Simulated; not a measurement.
Single-point calculation, with input and output: CH4NSi (charge −1)

CH4NSi, charge −1, SMILES [N-]=C[SiH3], computed with RKS B3LYP-D4/def2-TZVPPD.

The geometry is a minimum found at another level. The geometry comes from this level: PBE0-D4/def2-TZVPD.

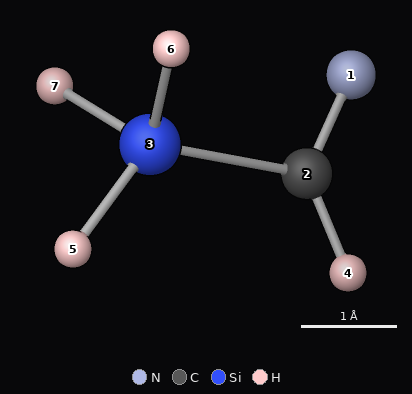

**Figure 1.** The input geometry (ball-and-stick view, seen at a tilt; atoms are numbered from 1 in the order of the input). Bond lengths as drawn: C–H 1.13 Å, C–N 1.24 Å, C–Si 1.93 Å and H–Si 1.50 to 1.54 Å.

### The input
```yaml
crystal:
  periodic: [false, false, false]
  atoms:
    - {symbol: N, position_ang: [-0.251107, -1.676970, 1.080531]}
    - {symbol: C, position_ang: [-0.563532, -1.081553, 0.041553]}
    - {symbol: Si, position_ang: [0.286235, 0.640939, -0.102128]}
    - {symbol: H, position_ang: [-1.261022, -1.442199, -0.776844]}
    - {symbol: H, position_ang: [0.087440, 1.609333, -1.282598]}
    - {symbol: H, position_ang: [-0.072834, 1.478281, 1.088210]}
    - {symbol: H, position_ang: [1.774822, 0.472179, -0.048724]}
basis:
  gaussian: {orbitals: "def2-TZVPPD.json"}
total_charge: -1
hamiltonian: {xc: {name: B3LYP}, dispersion: d4}
```

Hardware: 2 threads of Arm Neoverse V1, 23 GiB of memory available, shared host.

Launched with:
```bash
dft run in.yaml --threads 2 --pin off --events-out ev --progress --plain --max-ram 4352MiB
```

### Output
```
Functional definition: B3LYP
  name "B3LYP"
  cite "Stephens, Devlin, Chabalowski & Frisch, J. Phys. Chem. 98, 11623 (1994) doi:10.1021/j100096a001"
  cite "Becke, Phys. Rev. A 38, 3098 (1988) doi:10.1103/PhysRevA.38.3098"
  cite "Lee, Yang & Parr, Phys. Rev. B 37, 785 (1988) doi:10.1103/PhysRevB.37.785"
  cite "Vosko, Wilk & Nusair, Can. J. Phys. 58, 1200 (1980) doi:10.1139/p80-159"
  parameter a0 = 0.2
  parameter ax = 0.72
  parameter ac = 0.81
  exchange = (1 - a0 - ax)*slater_x + ax*b88_x + a0*exact_x
  correlation = (1 - ac)*vwn_rpa_c + ac*lyp_c
904 factors; their error is unknown
mean field evaluation 1: about -10467.9882 eV, gradient 3.2e1 eV
mean field evaluation 2: about -10442.9127 eV, gradient 9.2e1 eV
mean field evaluation 4: about -10470.3947 eV, gradient 5.1e0 eV
mean field evaluation 8: about -10470.4512 eV, gradient 1.1e-1 eV
mean field evaluation 16: about -10470.4622 eV, gradient 5.3e-5 eV
mean field -10470.46220200 eV, -384.7823887892 hartree, gradient 5.3e-5 eV, S^2 0.000000; 0 other end points of the search recorded, 0 dependent functions left out
reference -10470.46247392 eV, -384.7823987820 hartree; 16, 16 occupied and 174, 174 virtual orbitals, 904 factors
Total energy: -10470.69133935 eV, -384.7908094317 hartree
```

### Key numbers

| quantity | value |
| --- | --- |
| outcome | converged |
| total energy | −10470.6913 eV |
| mean-field energy | −10470.4625 eV |
| dispersion energy | −0.2289 eV |
| SCF solution under orbital rotations | stable |
| wall time | 5.5 s (CPU time 8.2 s) |
| peak memory | 0.35 GiB |
